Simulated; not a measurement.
# CeSi2Pd2: which magnetic order is lowest

Aim: find out whether CeSi2Pd2 carries moments, and which collinear order costs least.

Method: PBE with U = 6 eV on Ce f; plane-wave spin-polarised DFT, collinear, default PAW files, self-consistent single point.

The experiments to compare with:

“Anisotropic magnetic properties and crystal electric field studies on CePd2Ge2 single crystal” (2013, arxiv:1307.5662) quotes from earlier work for CePd2Si2, ThCr2Si2-type tetragonal (earlier work): moment (ordered moment per Ce) 0.62 μB [literature value quoted in passing; method, sample form and temperature not stated …].

In doubt: a part-filled 4f shell, where there is one, can sit in one of many states, so energies may not be the lowest and differences between runs may mislead.

## Step 1: Set-up

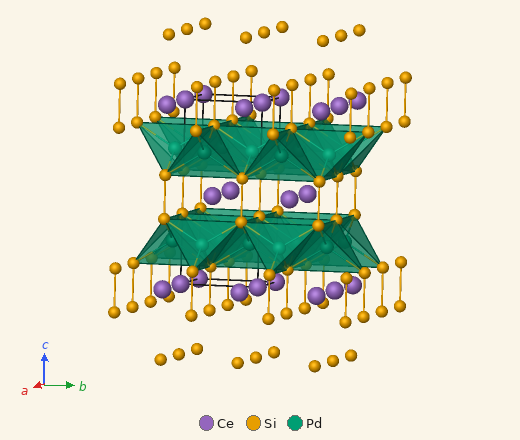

Start, viewed slightly off an axis; cerium purple, silicon orange, palladium teal. 2×2×1 cells are drawn. This picture shows the conventional cell, with its axes. Some periodic images of atoms are drawn too.

## Step 2: Run 1 (ferro +)

The first start has every moment pointing the same way.

input.yaml reads:

```yaml
crystal:
  lattice:
    - [-2.1178150268, 2.1178150268, 4.9530901522]
    - [2.1178150268, -2.1178150268, 4.9530901522]
    - [2.1178150268, 2.1178150268, -4.9530901522]
  atoms:
    - { symbol: Ce, position: [0.0, 0.0, 0.0], spin: 1.0 }
    - { symbol: Si, position: [0.61909793, 0.61909793, 0.0] }
    - { symbol: Si, position: [0.38090207, 0.38090207, 0.0] }
    - { symbol: Pd, position: [0.25, 0.75, 0.5] }
    - { symbol: Pd, position: [0.75, 0.25, 0.5] }
magnetization:
  spin_polarized: true
kpoints:
  mp_grid: { grid: [12, 12, 12] }
hamiltonian:
  xc: pbe
  hubbard: { sites: [{ species: Ce, l: f, u_eff: 6.0 }] }
scf:
  occupations: { method: fermi_dirac, width: 0.15 }
checkpoint:
  write: ground.run
  compress: false
  write_wavefunctions: false
  write_every: 100000
```

Command:

```
> dft run input.yaml --threads 4 --pin off --max-ram 8192MiB --backend cpu --events-out ev --progress --plain --runs-dir out
```

Numbers of over 12 decimals in the logs are rounded to 6 here.

The log of the run:

```text
Ce: projections on atomic orbitals take those of the free atom [Kr 4d10] 4f1 5s2 5p6 5d1 6s2, of charge +0.00 (hamiltonian.pseudopotentials.projection_atoms); the dataset's partial waves leave at most 1.4e-5 of an orbital's norm unspanned inside its sphere
Si: projections on atomic orbitals take those of the free atom [Ne] 3s2 3p2, of charge +0.00 (hamiltonian.pseudopotentials.projection_atoms); the dataset's partial waves leave at most 6.1e-8 of an orbital's norm unspanned inside its sphere
Pd: projections on atomic orbitals take those of the free atom [Ar 3d10] 4s2 4p6 4d10, of charge +0.00 (hamiltonian.pseudopotentials.projection_atoms); the dataset's partial waves leave at most 1.0e-5 of an orbital's norm unspanned inside its sphere
band count auto-derived: 38 (N_el = 56.0; filled up to band 28; 35 by the electrons, moments and atoms)
Engine: dft, aarch64-unknown-linux-gnu
Pseudopotentials: kind: paw
Pseudopotential: Ce, paw, valence charge 12, recommended cutoff 420 eV (normal), Ce.paw
Pseudopotential: Si, paw, valence charge 4, recommended cutoff 420 eV (normal), Si.paw
Pseudopotential: Pd, paw, valence charge 18, recommended cutoff 420 eV (normal), Pd.paw
Functional definition: PBE
  parameter kappa = 0.804
  parameter beta = 0.066725
  exchange = pbe_x(kappa = kappa, mu = beta*pi^2/3)
  correlation = pbe_c(beta = beta)
Crystal: 5 atoms, lattice volume = 88.861 Å³
Basis set: ecut = 420 eV, 1713 PW (Γ)
Bands: 44, of which v1, the nominal top of the filled ones, is band 28 counted from 1 (27 counted from 0)
Symmetry: 16 space group operations
Space group: I4/mmm (ITA 139), of the structure as read, at distance tolerance 4.5e-5 Å
Magnetic group: BNS 139.531 (UNI 1191), of the structure as read, at distance tolerance 4.5e-5 Å
k-points: 163 of 1728
Non-local potential: Ce, projectors of the file, l = 0: 3, l = 1: 2, l = 2: 2, l = 3: 3
Non-local potential: Si, projectors of the file, l = 0: 2, l = 1: 2, l = 2: 2
Non-local potential: Pd, projectors of the file, l = 0: 2, l = 1: 2, l = 2: 2, l = 3: 1
PAW form: soft (Blöchl's): semilocal exchange-correlation on the pseudo side does not see the compensation charge
PAW one-centre angular grid: Ce, 590 points (default); XC on 64 Gauss nodes
PAW one-centre angular grid: Si, 110 points (default); XC on 64 Gauss nodes
PAW one-centre angular grid: Pd, 590 points (default); XC on 64 Gauss nodes
Initial density: superposition of atomic densities (chi_scale 0.1, normalization cell, long waves kept (reshape's long-wave potential 0.00 eV rms))
Initial wavefunctions: pseudopotential atomic-orbital guess
Functional: x = pbe(κ = 0.804, μ = 0.219515), c = pbe(β = 0.066725)
SCF iter   1: F=—  HF=-21817.447052 eV  |F-HF|=—  |Δ(HF+E_count)|=         —  Δρ=1.82e-1 (↑1.73e-1 ↓1.82e-1)  dr2=2.11e2  dr2_m=5.46e-1  M=1.177 μB ∫|m|=1.230 μB  β_m=0.30  ethr=3.10e-3  ⟨swp⟩=6.1  Hψ=59567  notcnv=0  defer=114
preconditioner: auto → Kerker (q_TF=auto, 2.526 Å⁻¹)  [metal: Δε(μ)=0.003 eV  Ē_g=9.177 eV  σ=0.150 eV  W_gap=0.01  n_scr=30 (ndim 8)  ℏωp=24.3 eV  f_vac=0.001  D(μ)=4.48/eV (n_scr^D=36)]
spin=Collinear: Kerker preconditioning applied to the charge; magnetization (m = ρ↑ − ρ↓) channel mixes plain (no charge-response kernel on spin).
SCF iter   2: F=—  HF=-21797.605306 eV  |F-HF|=—  |Δ(HF+E_count)|=    1.98e1  Δρ=5.07e-2 (↑2.78e-2 ↓5.07e-2)  dr2=3.30e0  dr2_m=2.68e-1  M=1.013 μB ∫|m|=1.029 μB  β_m=0.31  ethr=3.10e-3  ⟨swp⟩=3.0  Hψ=35620  notcnv=0
SCF iter   3: F=—  HF=-21797.189571 eV  |F-HF|=—  |Δ(HF+E_count)|=   4.16e-1  Δρ=3.57e-2 (↑1.98e-2 ↓3.57e-2)  dr2=1.74e0  dr2_m=1.36e-1  M=1.016 μB ∫|m|=1.034 μB  β_m=0.61  ethr=3.10e-3  ⟨swp⟩=2.3  Hψ=20953  notcnv=1
SCF iter   4: F=—  HF=-21796.794999 eV  |F-HF|=—  |Δ(HF+E_count)|=   3.95e-1  Δρ=2.82e-3 (↑2.82e-3 ↓2.49e-3)  dr2=5.46e-2  dr2_m=1.50e-4  M=1.018 μB ∫|m|=1.038 μB  β_m=0.78  ethr=3.10e-3  ⟨swp⟩=3.3  Hψ=29928  notcnv=0
SCF iter   5: F=—  HF=-21796.784606 eV  |F-HF|=—  |Δ(HF+E_count)|=   1.04e-2  Δρ=1.06e-3 (↑1.06e-3 ↓9.71e-4)  dr2=1.18e-2  dr2_m=1.59e-5  M=1.025 μB ∫|m|=1.043 μB  β_m=0.87  ethr=9.76e-5  ⟨swp⟩=2.2  Hψ=28796  notcnv=0
SCF iter   6: F=—  HF=-21796.783410 eV  |F-HF|=—  |Δ(HF+E_count)|=   1.20e-3  Δρ=5.67e-4 (↑5.67e-4 ↓5.21e-4)  dr2=2.29e-3  dr2_m=2.05e-6  M=1.029 μB ∫|m|=1.046 μB  β_m=0.94  ethr=2.10e-5  ⟨swp⟩=1.4  Hψ=15325  notcnv=0
SCF iter   7: F=—  HF=-21796.783459 eV  |F-HF|=—  |Δ(HF+E_count)|=   4.87e-5  Δρ=1.63e-4 (↑1.63e-4 ↓1.35e-4)  dr2=2.06e-4  dr2_m=3.70e-7  M=1.031 μB ∫|m|=1.049 μB  β_m=0.97  ethr=4.09e-6  ⟨swp⟩=1.3  Hψ=14676  notcnv=0
SCF iter   8: F=—  HF=-21796.783418 eV  |F-HF|=—  |Δ(HF+E_count)|=   4.06e-5  Δρ=3.31e-5 (↑3.31e-5 ↓3.26e-5)  dr2=6.43e-6  dr2_m=3.02e-9  M=1.032 μB ∫|m|=1.049 μB  β_m=0.98  ethr=3.68e-7  ⟨swp⟩=2.0  Hψ=16218  notcnv=0
Symmetry: 8 space group operations
k-points: 280 of 1728
Initial density: handed on by an earlier stage of this run
SCF iter   1: F=—  HF=-21796.801516 eV  |F-HF|=—  |Δ(HF+E_count)|=         —  Δρ=1.40e-2 (↑1.40e-2 ↓5.98e-4)  dr2=3.43e-2  dr2_m=4.29e-2  M=1.025 μB ∫|m|=1.066 μB  ethr=1.79e-6  ⟨swp⟩=7.8  Hψ=135248  notcnv=0  defer=407
iteration 1: the SCF starts in the orbital order of the open f shells that the search before it chose, by its bands or by converging an SCF in each of two, with that order's moments; the next order that was found lies 19 meV higher
preconditioner: auto → Kerker (q_TF=auto, 2.526 Å⁻¹)  [metal: Δε(μ)=0.005 eV  Ē_g=9.680 eV  σ=0.150 eV  W_gap=0.01  n_scr=30 (ndim 8)  ℏωp=24.3 eV  f_vac=0.001  D(μ)=2.48/eV (n_scr^D=14)]
spin=Collinear: Kerker preconditioning applied to the charge; magnetization (m = ρ↑ − ρ↓) channel mixes plain (no charge-response kernel on spin).
SCF iter   2: F=—  HF=-21796.806868 eV  |F-HF|=—  |Δ(HF+E_count)|=   5.35e-3  Δρ=8.27e-4 (↑4.54e-4 ↓8.27e-4)  dr2=7.87e-4  dr2_m=1.50e-4  M=1.025 μB ∫|m|=1.079 μB  β_m=0.30  ethr=1.79e-6  ⟨swp⟩=3.2  Hψ=60975  notcnv=0
SCF iter   3: F=—  HF=-21796.806846 eV  |F-HF|=—  |Δ(HF+E_count)|=   2.19e-5  Δρ=5.94e-4 (↑2.82e-4 ↓5.94e-4)  dr2=3.22e-4  dr2_m=8.27e-5  M=1.025 μB ∫|m|=1.079 μB  β_m=0.55  ethr=1.41e-6  ⟨swp⟩=1.4  Hψ=24907  notcnv=0
SCF iter   4: F=—  HF=-21796.806891 eV  |F-HF|=—  |Δ(HF+E_count)|=   4.52e-5  Δρ=1.78e-4 (↑7.88e-5 ↓1.78e-4)  dr2=3.70e-5  dr2_m=6.56e-6  M=1.024 μB ∫|m|=1.081 μB  β_m=0.58  ethr=5.74e-7  ⟨swp⟩=2.0  Hψ=36388  notcnv=0
SCF iter   5: F=—  HF=-21796.806896 eV  |F-HF|=—  |Δ(HF+E_count)|=   4.99e-6  Δρ=4.29e-5 (↑2.70e-5 ↓4.29e-5)  dr2=2.57e-6  dr2_m=3.65e-7  M=1.024 μB ∫|m|=1.081 μB  β_m=0.76  ethr=6.61e-8  ⟨swp⟩=2.0  Hψ=39117  notcnv=0
SCF iter   6: F=—  HF=-21796.806897 eV  |F-HF|=—  |Δ(HF+E_count)|=   7.95e-7  Δρ=9.07e-6 (↑6.73e-6 ↓9.07e-6)  dr2=1.67e-7  dr2_m=5.76e-9  M=1.024 μB ∫|m|=1.082 μB  β_m=0.88  ethr=4.59e-9  ⟨swp⟩=2.0  Hψ=36903  notcnv=0
SCF iter   7: F=-21796.806897 eV  HF=-21796.806897 eV  |F-HF|=7.17e-10  |Δ(HF+E_count)|=   4.05e-8  Δρ=1.95e-6 (↑1.95e-6 ↓1.60e-6)  dr2=1.16e-8  dr2_m=3.04e-10  M=1.024 μB ∫|m|=1.082 μB  ethr=1.79e-10  ⟨swp⟩=4.2  Hψ=70846  notcnv=0
SCF 1 converged in 7 iterations: F = -21796.806897 eV  dr2 = 1.16e-8
  greatest PAW one-centre occupation: 0.999 electrons in one spin orbital (limit 2), on the Pd atom at site 4 (counted from 0), in its partial waves of l = 0
SCF converged after 15 iterations (8 of them in the search for the orbital order of the open f shells)
Magnetization: 1.0240 μB (28.5120 up, 27.4880 down)
Absolute magnetization: 1.0651 μB (∫|ρ↑−ρ↓|, with the PAW one-centre terms)
Spin contamination: 0.1635 ħ² per cell (⟨S²⟩ above its minimum at these occupations)
Per-site moments (μB) at R_I (Å): [(0.988138, 1.327854), (-0.0028835, 0.973340), (-0.0028835, 0.973340), (-0.000729368, 1.024353), (-0.000729368, 1.024353)]
Free energy (F): -21796.806897 eV
Harris-Foulkes:  -21796.806897 eV  (|F-HF|=7.17e-10)
Internal energy: -21796.621489 eV  (E = F + TS)
E sigma→0 (E₀):  -21796.714193 eV
Entropy (-TS):   -0.185407 eV (-37.081 meV/atom)
Fermi energy:    14.858160 eV
--- Per-component energies (eV) ---
  E_band       = -409.140283
  E_kinetic    = 1483.304477
  E_local      = -5827.156108  (includes V_loc(G=0)·N_el)
  E_nonlocal   = 442.039774
  E_hartree    = 2446.371028
  E_xc         = -674.829262
  E_vxc        = -769.794978  (∫ρ·V_xc dr)
  E_hubbard    = 0.224226  (on-site DFT+U / exact-exchange correction)
  E_vhub       = -2.715803  (the Hubbard potential's part of the band-sum identity)
  E_paw        = -14004.326728  (= ΣΔE_a)
  E_vpaw       = -627.555992  (= ΣTr[D̂ρ^β])
  E_aug_tail   = 0.000430  (compensation charges beyond the density's cutoff)
  E_ewald      = -5662.249327
  E_smearing   = -0.185407  (= −TS)
  E_closure    = 0.000000  (closes the sum)
  Σ components = -21796.806897   (vs F -21796.806897, Δ=0.00e0)
--- Band table (eV; the first three rows and the last of 560) ---
  k-point 0 ↑: bands = [... 24 lower, 12.5516, 13.4570, 13.5432, 13.5599, 14.2245, 16.1757, 16.6021, 17.5178, ... 12 higher]
  k-point 1 ↑: bands = [... 24 lower, 12.6038, 12.7654, 13.7539, 13.9899, 14.1576, 15.5845, 16.6757, 17.9492, ... 12 higher]
  k-point 2 ↑: bands = [... 24 lower, 12.6000, 12.6508, 14.0429, 14.1579, 14.2056, 14.8122, 17.3167, 18.1870, ... 12 higher]
  k-point 279 ↓: bands = [... 24 lower, 14.0981, 14.0983, 15.2455, 15.4995, 17.4052, 18.1983, 18.3284, 18.3701, ... 12 higher]
Occupation matrices written to <dir>
```

Elapsed: 76 s, on 4 threads of Arm Neoverse V2, shared host; peak memory 1.8 GiB.

Reading the cycles: dr2 is the Hartree energy of the density residual (eV), the measure of convergence; HF is the Harris–Foulkes estimate of the energy, which meets the free energy F at convergence.

Site moment by atom:

```
atom  site moment (μB)
 Ce1             0.988
 Si2            -0.003
 Si3            -0.003
 Pd4            -0.001
 Pd5            -0.001
```

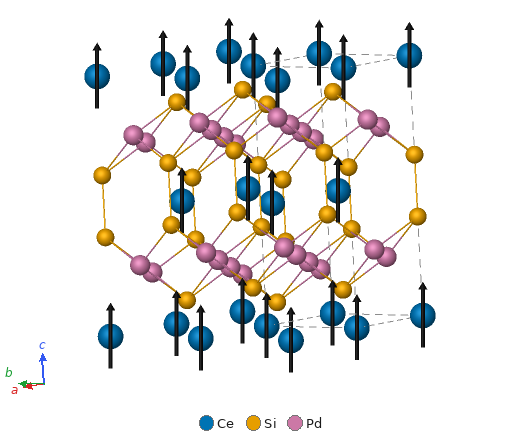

Site moment as arrows, the longest 0.988 μB. Up and down stand for the sign. Arrows give size and sign along the axis of quantisation, drawn up and down the page. 2×2×1 conventional cells are drawn. Some periodic images of atoms are drawn too.

The run ends ferromagnetic, with moments up to 0.988 μB.

(Continued in part 2 of 3.)

[Logs and program files are shortened in this print: banners, set-up blocks, solver, clock and traceback lines can be left out without a mark of their own.]

[Logs are printed without paths, hosts, clocks, repeated set-up lines and the standing remarks that a program may print on its own settings, such as how far it seeks lower states.]

[Hosts, paths, dates, database ids (printed as entryN), source tags and the programs' standing remarks are cut or masked in the printed files.]

[Where a cell is said to come from a database of computed structures, the database is the Materials Project.]
